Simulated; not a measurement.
# SnS2 (P6_3mc): the dielectric response by several routes, part 2 of 2

Wanted: ε∞ of SnS2 (P6_3mc) from perturbation theory, a sum over states and the RPA step of G0W0, with cost.

Linear response on LDA, plane waves, PAW. Known limits of the many-body steps: not at the basis limit; no spin-orbit coupling.

So far. Step 2 (Response to a homogeneous field): One over ε∞ averages 0.14, under the quarter of exact exchange in PBE0, which by this rule of thumb may open the gap too far. Step 3 (Independent-particle spectrum): The sum gives ε∞ = 9.08 and 7.82 without local fields.

### 3. Independent-particle spectrum (continued)

Level of this step: independent-particle optics on LDA, plane waves, PAW; PAW set soft_1.

Independent particles, no local fields, Gaussian width 0.2 eV. Table of ε₁ by photon energy:

```csv
photon energy (eV),xx=yy,zz
0.0,9.06,7.80
2.5,12.5,8.67
5.0,2.95,9.20
7.5,-3.56,-4.64
10.0,-2.39,-2.48
12.5,-0.865,-1.24
15.0,-0.484,-0.451
17.5,0.0128,0.00862
20.0,0.304,0.269
22.5,0.527,0.526
25.0,0.772,0.817
```

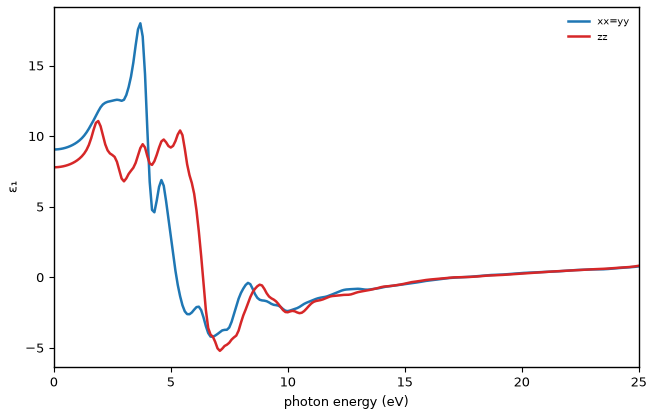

ε₁, plotted against photon energy.

### 4. RPA screening from the G0W0 run

G0W0 replaces the xc potential by the self-energy, built once from these orbitals. Only a window of levels is corrected, while the sums run over the empty bands that the input names. This step takes PAW set soft_1 files.

This step: G0W0 on LDA, plane waves, PAW; PAW set soft_1.

File input.yaml:

```yaml
crystal:
  lattice:
    - [3.6758468805, 0.0, 0.0]
    - [-1.8379234402, 3.1833767789, 0.0]
    - [0.0, 0.0, 12.33894862]
  atoms:
    - { symbol: Sn, position: [0.33333333, 0.66666667, 0.62501007] }
    - { symbol: Sn, position: [0.66666667, 0.33333333, 0.12501007] }
    - { symbol: S, position: [0.66666667, 0.33333333, 0.74340412] }
    - { symbol: S, position: [0.33333333, 0.66666667, 0.24340412] }
    - { symbol: S, position: [0.0, 0.0, 0.00658781] }
    - { symbol: S, position: [0.0, 0.0, 0.50658781] }
kpoints:
  mp_grid: { grid: [6, 6, 2] }
hamiltonian:
  xc: lda
  pseudopotentials: { kind: paw, paw: { folder: soft_1 }, xc_functional: pbe }
scf:
  occupations: { method: fixed }
gw:
  n_empty_bands: 1069
  ecut_chi: 220.0
  qp_bands: [v2, c2]
  qp_kpoints: band_edges
  screening: { model: contour_deformation }
```

Started as:

```bash
> dft run input.yaml --threads 4 --pin off --max-ram 138240MiB --backend cuda --events-out ev --progress --plain --runs-dir out --devices 1 --max-vram 26GiB
```

Numbers of over 12 decimals in the logs are rounded to 6 here.

The log of the run:

```text
GPUs: using 1 of 1 available (devices: 1).
[...]
GPU FFT provider: cuFFT
GPU libraries: cuBLAS 13.8.2, cuFFT 12.4.0, cuSOLVER 12.3.4
Crystal: 6 atoms, lattice volume = 144.386 Å³
Basis set: ecut = 420 eV, 2837 PW (Γ)
Bands: 32, of which v1, the nominal top of the filled ones, is band 26 counted from 1 (25 counted from 0)
Symmetry: 12 space group operations
[...]
k-points: 14 of 72
[...]
1    28      7.7707   -12.1779    -3.7386   -16.2544  0.7664     8.1102     8.1086  root
[...]
12    25      4.6840   -17.5584     2.0888   -14.8396  0.7162     4.0398     4.0541  root
    12    26      5.0821   -18.1017     1.9380   -15.5176  0.7234     4.4248     4.4361  root
    12    27      8.0030   -11.3323    -4.0137   -15.7305  0.7473     8.3904     8.3875  root
    12    28      8.0030   -11.3323    -4.0137   -15.7305  0.7473     8.3904     8.3875  root
[key lines of the parts left out:]
SCF converged after 9 iterations
Free energy (F): -15239.621466 eV
Fermi energy:    5.398143 eV
```

Run time: 76 s. Hardware: 1 × NVIDIA H100 80GB HBM3 (shared by 3 runs) with 4 threads of AMD EPYC 7R13 (Zen 3), shared host; peak memory 4.2 GiB.

Numbers from this step:

```
bands summed                                 : 1095
RPA ε∞ on this mesh (eigenvalues)            : 5.082, 8.583, 8.583
plane waves in the screening matrix          : 1091
G0W0 gap on the mesh                         : 2.169 eV
k of the valence top                         : 0, 0.1667, 0
k of the conduction bottom                   : 0, -0.5, 0
starting gap on the mesh                     : 1.229 eV
least direct G0W0 gap on the computed points : 2.386 eV
```

The gap on the mesh goes from 1.23 eV to 2.17 eV, a correction of +0.94 eV. Between the two edge states, bare exchange in place of the xc potential would open the gap by 6.00 eV, and correlation takes back 5.07 eV.

Mean over the mesh in bins of 0.25 1/Å. The static inverse dielectric function, diagonal by length of q+G:

```csv
length of q+G (Å⁻¹),"static inverse dielectric function, diagonal"
0.31,0.174
0.79,0.272
1.25,0.414
2.01,0.629
2.51,0.730
2.99,0.800
3.49,0.855
4.25,0.917
4.75,0.943
5.24,0.961
5.75,0.973
6.50,0.984
7.00,0.989
7.49,0.993
```

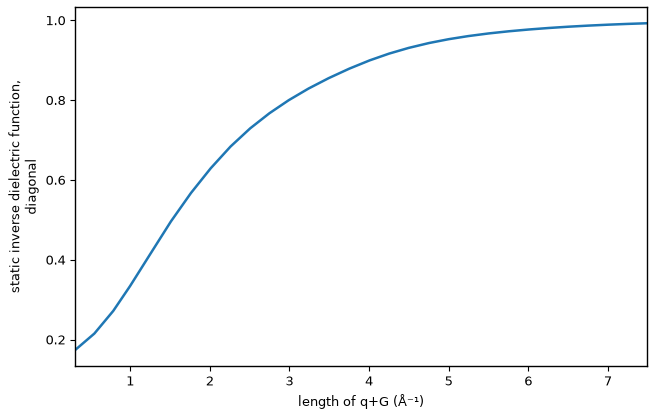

Static inverse dielectric function, diagonal, plotted against length of q+G.

### 5. The values together

Times are wall times on 1 × NVIDIA H100 80GB HBM3 (shared by 3 runs) with 4 threads of AMD EPYC 7R13 (Zen 3), shared host, good to a factor of about two.

```csv
method,mesh,"ε∞, low",middle,high,mean,time
perturbation theory (local fields and xc kernel),6×6×2 (response on 576 points),5.18,8.40,8.40,7.33,43 s
sum over states (no local fields),12×12×2,7.82,9.08,9.08,8.66,32 s
"RPA with local fields, on the GW mesh",6×6×2,5.08,8.58,8.58,7.42,76 s
```

### 6. What came out

```
perturbation theory (local fields and xc kernel) : 5.18, 8.40, 8.40
sum over states (no local fields)                : 7.82, 9.08, 9.08
RPA with local fields, on the GW mesh            : 5.08, 8.58, 8.58
```

**Reading.** Mean Born effective charge: Sn1 3.77, S3 -1.89, S5 -1.88 e. Distinct peaks of the ε₂ (xx=yy) stand at 4.0 and 5.0 eV; the one at 4 eV is strongest. The loss function (xx=yy) has its highest peak at 17.9 eV. The sum without local fields gives 8.66 in the mean against 7.33 by perturbation theory; local fields lower ε∞ and the xc kernel gives part of it back, though the sum also carries the error of its own mesh. The RPA values on the 6×6×2 mesh average 1.01 times those of perturbation theory (means 7.42 and 7.33, which can hide unlike anisotropies). Without the xc kernel RPA should lie a little lower; it lies higher here. Perturbation theory sums its response on a denser mesh of its own, so the coarser sum of the GW run is the likely cause. LDA usually puts the gap too low, which tends to raise ε∞. Ions are clamped, so the lattice part of the static constant is not in these numbers.

[Paths, hosts, dates, memory and timing lines, banners, echoed tables and standing remarks are left out of the program output.]

[Logs are printed without paths, hosts, clocks, repeated set-up lines and the standing remarks that a program may print on its own settings, such as how far it seeks lower states.]

[Runs of the session that timed out or met a known fault of the program may be left out.]

[Cells called generated may have been cut or substituted from an entry of the Crystallography Open Database or the Materials Project.]

[Hosts, paths, dates, database ids (printed as entryN), source tags and the programs' standing remarks are cut or masked in the printed files.]
